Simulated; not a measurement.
**Zr3SiO: single-point calculation**

System: Zr3SiO (P1, 10 atoms in the cell).
Method: DFT PBE, scalar-relativistic, plane waves, PAW, no spin polarisation.

The structure was made by a generator, so it may or may not be a known phase. Figures and captions count atoms from 1; the log counts them from 0 in places.

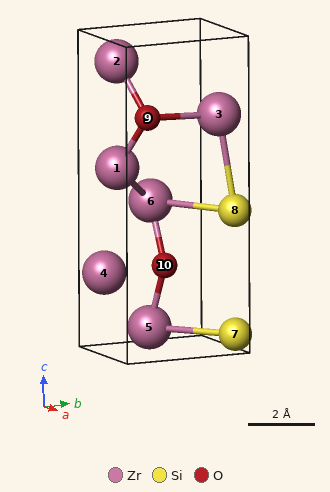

*The structure (ball-and-stick view of the cell of the calculation, seen slightly off an axis; atoms are numbered from 1 in the order of the input).*

**Summary**

```json
{"quantity": "outcome", "value": "converged"}
{"quantity": "space group (tolerance 0.01 Å)", "value": "P1 (1)"}
{"quantity": "electrons treated", "value": "92"}
{"quantity": "free energy", "value": "−27513.9726 eV"}
{"quantity": "Fermi energy", "value": "12.020 eV"}
{"quantity": "gap on the k-point mesh", "value": "none (metallic)"}
{"quantity": "pressure", "value": "0.49 GPa"}
{"quantity": "largest force (length of the vector)", "value": "0.986 eV/Å"}
{"quantity": "hardware", "value": "1 thread of Arm Neoverse V1, 24 GiB of memory available, shared host"}
{"quantity": "wall time", "value": "18 s"}
{"quantity": "peak memory", "value": "0.46 GiB"}
```

**The input**
```yaml
crystal:
  lattice:
    - [4.4339215234, 0.0, 0.0]
    - [-1.5849300872, 4.5022303378, 0.0]
    - [-0.1214267274, -0.0908749994, 9.7132906243]
  atoms:
    - { symbol: Zr, position: [0.4276589429, 0.1481192945, 0.5825493903] }
    - { symbol: Zr, position: [0.4305060901, 0.1450894269, 0.9190453453] }
    - { symbol: Zr, position: [0.8199678961, 0.827097623, 0.7496595678] }
    - { symbol: Zr, position: [0.365445287, 0.063315027, 0.2513448038] }
    - { symbol: Zr, position: [0.1286272516, 0.5238991219, 0.0498291753] }
    - { symbol: Zr, position: [0.1356345387, 0.5341715938, 0.4494447524] }
    - { symbol: Si, position: [0.849299579, 0.9422102845, 0.0529662109] }
    - { symbol: Si, position: [0.841295697, 0.9448479868, 0.4430253718] }
    - { symbol: O, position: [0.7106056769, 0.2862789474, 0.7507066049] }
    - { symbol: O, position: [0.2909590405, 0.5849706943, 0.2514287776] }
basis:
  ecutwfc: 420
kpoints:
  mp_grid: { grid: [4, 4, 2] }
hamiltonian:
  xc: pbe
scf:
  occupations: { method: gaussian, width: 0.1 }
  lower_state_search: "off"
output:
  forces: true
  stress: true
  eigenvalues: true
```

Run as:
```bash
dft run input.yaml --threads 1 --pin off --max-ram 2560MiB --backend cpu --events-out ev --progress --plain --runs-dir out
```

**Log**
```
Engine: dft, aarch64-unknown-linux-gnu
Pseudopotentials: kind: paw
Pseudopotential: Zr, paw, valence charge 12, recommended cutoff 420 eV (normal), Zr.paw
Pseudopotential: Si, paw, valence charge 4, recommended cutoff 420 eV (normal), Si.paw
Pseudopotential: O, paw, valence charge 6, recommended cutoff 420 eV (normal), O.paw
Functional definition: PBE
  parameter kappa = 0.804
  parameter beta = 0.06672455060314922
  exchange = pbe_x(kappa = kappa, mu = beta*pi^2/3)
  correlation = pbe_c(beta = beta)
Crystal: 10 atoms, lattice volume = 193.902 Å³
Basis set: ecut = 420 eV, 3787 PW (Γ), exchange–correlation on 60×64×144 points (8 copies of the dense FFT grid, shifted against one another)
Bands: 56, of which v1, the nominal top of the filled ones, is band 46 counted from 1 (45 counted from 0)
Symmetry: 1 space group operations
Space group: P1 (ITA 1), of the structure as read, at distance tolerance 5.8e-5 Å
k-points: 20 of 32 (time reversal used)
Non-local potential: Zr, projectors of the file, l = 0: 3, l = 1: 2, l = 2: 2, l = 3: 2
Non-local potential: Si, projectors of the file, l = 0: 2, l = 1: 2, l = 2: 2
Non-local potential: O, projectors of the file, l = 0: 2, l = 1: 2, l = 2: 1
PAW form: soft (Blöchl's): semilocal exchange-correlation on the pseudo side does not see the compensation charge
PAW one-centre angular grid: Zr, 590 points (default); XC on 64 Gauss nodes
PAW one-centre angular grid: Si, 110 points (default); XC on 64 Gauss nodes
PAW one-centre angular grid: O, 110 points (default); XC on 64 Gauss nodes
Initial density: superposition of atomic densities (neutral atoms: chi_scale 0, normalization atom), corrected by the library's trained network
Initial wavefunctions: pseudopotential atomic-orbital guess
Functional: x = pbe(κ = 0.804, μ = 0.2195149727645171), c = pbe(β = 0.06672455060314922)
SCF iter   1: F=—  HF=-27513.996357 eV  |F-HF|=—  |Δ(HF+E_count)|=         —  Δρ=6.39e-3  dr2=3.98e-1  ethr=1.77e-3  ⟨swp⟩=6.2  Hψ=4611  notcnv=0
preconditioner: auto → Kerker (q_TF=auto, 2.409 Å⁻¹)  [metal: Δε(μ)=0.029 eV  Ē_g=4.798 eV  σ=0.100 eV  W_gap=0.16  n_scr=42 (ndim 8)  ℏωp=16.9 eV  f_vac=0.000  D(μ)=8.81/eV (n_scr^D=72)]
SCF iter   2: F=—  HF=-27513.982042 eV  |F-HF|=—  |Δ(HF+E_count)|=   1.43e-2  Δρ=3.63e-3  dr2=1.28e-1  ethr=4.32e-4  ⟨swp⟩=1.0  Hψ=1300  notcnv=0
SCF iter   3: F=—  HF=-27513.973021 eV  |F-HF|=—  |Δ(HF+E_count)|=   9.02e-3  Δρ=9.22e-4  dr2=5.70e-3  ethr=1.40e-4  ⟨swp⟩=1.7  Hψ=1092  notcnv=0
SCF iter   4: F=—  HF=-27513.972521 eV  |F-HF|=—  |Δ(HF+E_count)|=   5.00e-4  Δρ=4.10e-4  dr2=8.17e-4  ethr=6.20e-6  ⟨swp⟩=2.0  Hψ=1405  notcnv=0
SCF iter   5: F=—  HF=-27513.972460 eV  |F-HF|=—  |Δ(HF+E_count)|=   6.05e-5  Δρ=2.23e-4  dr2=1.13e-4  ethr=8.88e-7  ⟨swp⟩=2.0  Hψ=1478  notcnv=0
SCF iter   6: F=—  HF=-27513.972454 eV  |F-HF|=—  |Δ(HF+E_count)|=   5.91e-6  Δρ=6.83e-5  dr2=1.78e-5  ethr=1.23e-7  ⟨swp⟩=2.0  Hψ=1437  notcnv=0
SCF iter   7: F=—  HF=-27513.972571 eV  |F-HF|=—  |Δ(HF+E_count)|=   1.17e-4  Δρ=1.86e-5  dr2=1.14e-6  ethr=1.93e-8  ⟨swp⟩=2.0  Hψ=1541  notcnv=0
SCF iter   8: F=—  HF=-27513.972572 eV  |F-HF|=—  |Δ(HF+E_count)|=   2.56e-7  Δρ=8.27e-6  dr2=1.66e-7  ethr=1.23e-9  ⟨swp⟩=2.0  Hψ=1486  notcnv=0
SCF iter   9: F=-27513.972572 eV  HF=-27513.972572 eV  |F-HF|=2.09e-8  |Δ(HF+E_count)|=   1.04e-8  Δρ=3.93e-6  dr2=3.31e-8  ethr=1.09e-10  ⟨swp⟩=10.4  Hψ=4111  notcnv=0
SCF 1 converged in 9 iterations: F = -27513.972572 eV  dr2 = 3.31e-8
  greatest PAW one-centre occupation: 0.996 electrons in one spin orbital (limit 2), on the Zr atom at site 1 (counted from 0), in its partial waves of l = 0
```

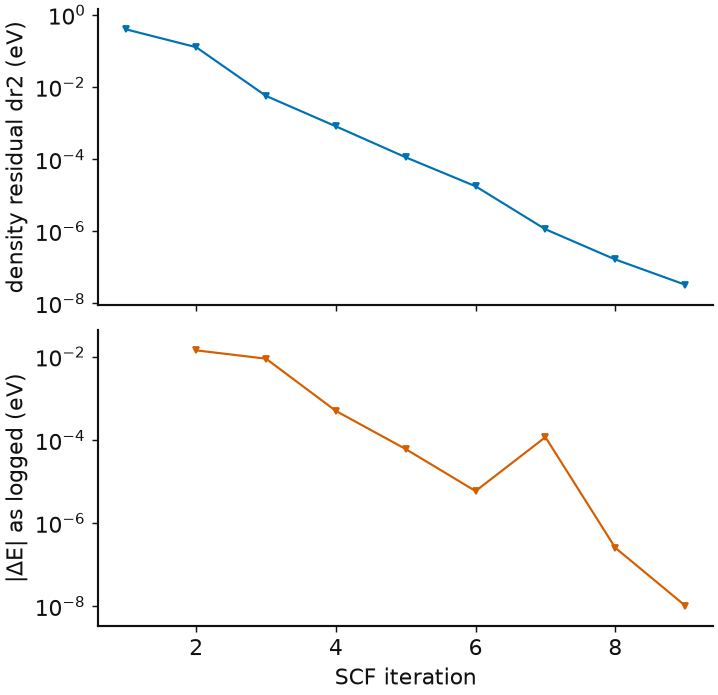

*Convergence of the self-consistent field: density residual dr2 and size of the energy change against the SCF iteration.*

The residual falls at every step.

```
SCF converged after 9 iterations
Free energy (F): -27513.972572 eV
Harris-Foulkes:  -27513.972572 eV  (|F-HF|=2.09e-8)
Internal energy: -27513.928142 eV  (E = F + TS)
E sigma→0 (E₀):  -27513.950357 eV
Entropy (-TS):   -0.044430 eV (-4.443 meV/atom)
Fermi energy:    12.020045 eV
--- Per-component energies (eV) ---
  E_band       = -666.889219
  E_kinetic    = 2434.743284
  E_local      = -5353.777343  (includes V_loc(G=0)·N_el)
  E_nonlocal   = 627.644309
  E_hartree    = 1806.209801
  E_xc         = -1229.636649
  E_vxc        = -1429.821885  (∫ρ·V_xc dr)
  E_paw        = -19065.573495  (= ΣΔE_a)
  E_vpaw       = -558.105555  (= ΣTr[D̂ρ^β])
  E_aug_tail   = 0.005025  (compensation charges beyond the density's cutoff)
  E_ewald      = -6733.543073
  E_smearing   = -0.044430  (= −TS)
  E_closure    = 0.000000  (closes the sum)
  Σ components = -27513.972572   (vs F -27513.972572, Δ=0.00e0)
--- Forces (eV/Å), atoms counted from 1 ---
  atom   1  Zr     0.19197778     0.19322761    -0.10273363
  atom   2  Zr     0.20885697     0.15079581    -0.20260178
  atom   3  Zr    -0.17824481    -0.83205951    -0.03328306
  atom   4  Zr    -0.20072911     0.41375091    -0.06943945
  atom   5  Zr     0.38084132     0.85661825     0.16054661
  atom   6  Zr     0.17995679     0.41774596     0.10769353
  atom   7  Si    -0.36437559    -0.91478593    -0.05027066
  atom   8  Si    -0.17020285    -0.59767713     0.25452843
  atom   9  O      0.00601445     0.76776238     0.22132149
  atom  10  O     -0.05414465    -0.45539986    -0.28575621
  max |Σ_I F_I| component: 4.97e-5 eV/Å
--- Stress (GPa, compression-positive) ---
       -1.548568      -1.544573       0.636897
       -1.544573       1.895853       0.161040
        0.636897       0.161040       1.123720
  P = ⅓ Tr σ = 0.4903 GPa (4.903 kbar)
--- Band table (eV; the first three rows and the last of 20) ---
  k-point 0: bands = ["-37.2869", "-37.2286", "-36.7956", "-36.7878", "-36.4411", "-36.4197", "-15.6642", "-15.4392", "-15.3979", "-15.3037", "-15.2776", "-15.2149", "-15.2049", "-15.0814", "-15.0275", "-14.9478", "-14.9360", "-14.8931", "-14.8448", "-14.5855", "-14.5040", "-14.4475", "-14.3374", "-14.2904", "-7.1677", "-7.0367", "3.5916", "4.0441", "6.3037", "6.4028", "6.5436", "6.6003", "6.6470", "6.8759", "8.2946", "8.9666", "9.2238", "9.4453", "9.5022", "10.3351", "10.4693", "10.8782", "11.2165", "11.2649", "11.5536", "11.6927", "11.8050", "12.5509", "13.0916", "13.1304", "13.4515", "13.6479", "13.8872", "14.0290", "14.1719", "14.3389"]
  k-point 1: bands = ["-37.2869", "-37.2287", "-36.7955", "-36.7879", "-36.4410", "-36.4199", "-15.6610", "-15.4502", "-15.3980", "-15.3243", "-15.2752", "-15.2425", "-15.1817", "-15.0914", "-14.9810", "-14.9611", "-14.9143", "-14.8889", "-14.8286", "-14.5991", "-14.4996", "-14.4619", "-14.3406", "-14.2994", "-7.1610", "-7.0420", "3.6078", "4.0221", "6.2220", "6.4580", "6.4767", "6.5689", "6.6972", "6.9030", "8.7337", "8.9013", "9.2089", "9.3353", "9.5905", "9.8891", "10.5647", "10.9315", "11.0289", "11.0851", "11.5727", "11.7844", "12.0778", "12.5523", "12.7160", "13.0890", "13.5361", "13.7520", "13.8430", "13.9874", "14.1998", "14.5875"]
  k-point 2: bands = ["-37.2854", "-37.2277", "-36.7919", "-36.7831", "-36.4469", "-36.4247", "-15.7509", "-15.5511", "-15.4058", "-15.3126", "-15.2707", "-15.2116", "-15.1519", "-15.0653", "-15.0522", "-14.9772", "-14.9540", "-14.8390", "-14.7291", "-14.5497", "-14.5033", "-14.4407", "-14.3757", "-14.2993", "-7.0574", "-6.9452", "3.8475", "4.3407", "5.8781", "6.0688", "6.1127", "6.6478", "6.7169", "6.8509", "8.4468", "8.9740", "9.1092", "9.2716", "9.7430", "10.2179", "10.4436", "11.0744", "11.1652", "11.1897", "11.4264", "11.9336", "12.1165", "12.4885", "12.7434", "12.8670", "13.0513", "13.6096", "13.7730", "13.9301", "14.3283", "14.4717"]
  k-point 19: bands = ["-37.2835", "-37.2240", "-36.7850", "-36.7760", "-36.4571", "-36.4309", "-15.8176", "-15.6706", "-15.4343", "-15.3257", "-15.2714", "-15.2676", "-15.0999", "-15.0885", "-14.9988", "-14.9812", "-14.9577", "-14.9197", "-14.6933", "-14.4762", "-14.4546", "-14.4425", "-14.3448", "-14.3228", "-6.9377", "-6.8500", "4.5527", "4.5954", "5.5548", "5.6395", "6.1050", "6.2801", "6.5582", "6.5968", "8.6162", "8.8511", "9.6275", "9.6927", "10.1321", "10.4695", "10.8840", "11.1427", "11.2385", "11.5313", "12.0893", "12.1078", "12.3733", "12.5694", "12.8361", "12.8990", "13.1879", "13.2539", "13.6171", "13.9284", "14.1920", "14.2059"]
```

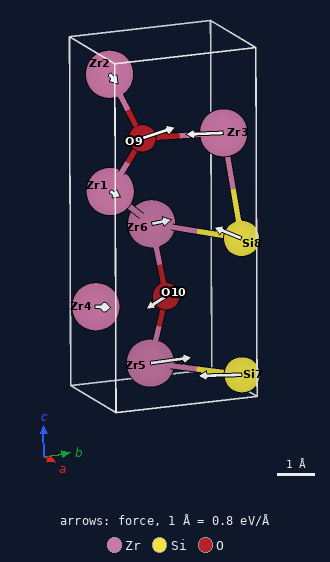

*Forces on the atoms as white arrows (ball-and-stick view of the cell of the calculation, seen slightly off an axis; atoms are numbered from 1 in the order of the input).*

The largest act on Si7 (0.99 eV/Å); Zr5 (0.95 eV/Å); Zr3 (0.85 eV/Å); O9 (0.80 eV/Å), among others. The geometry is not a stationary point of this energy.

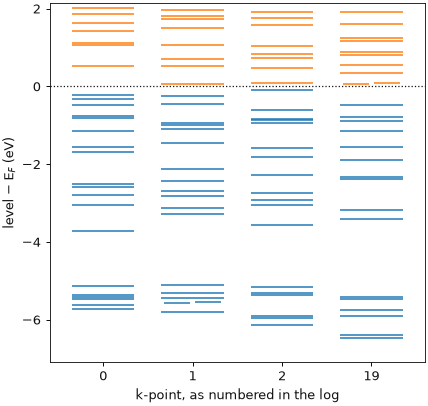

*Kohn–Sham levels near the Fermi level (dotted) at the few k-points that the log prints; levels within 0.02 eV of each other stand side by side.*

The system is metallic on the full mesh.
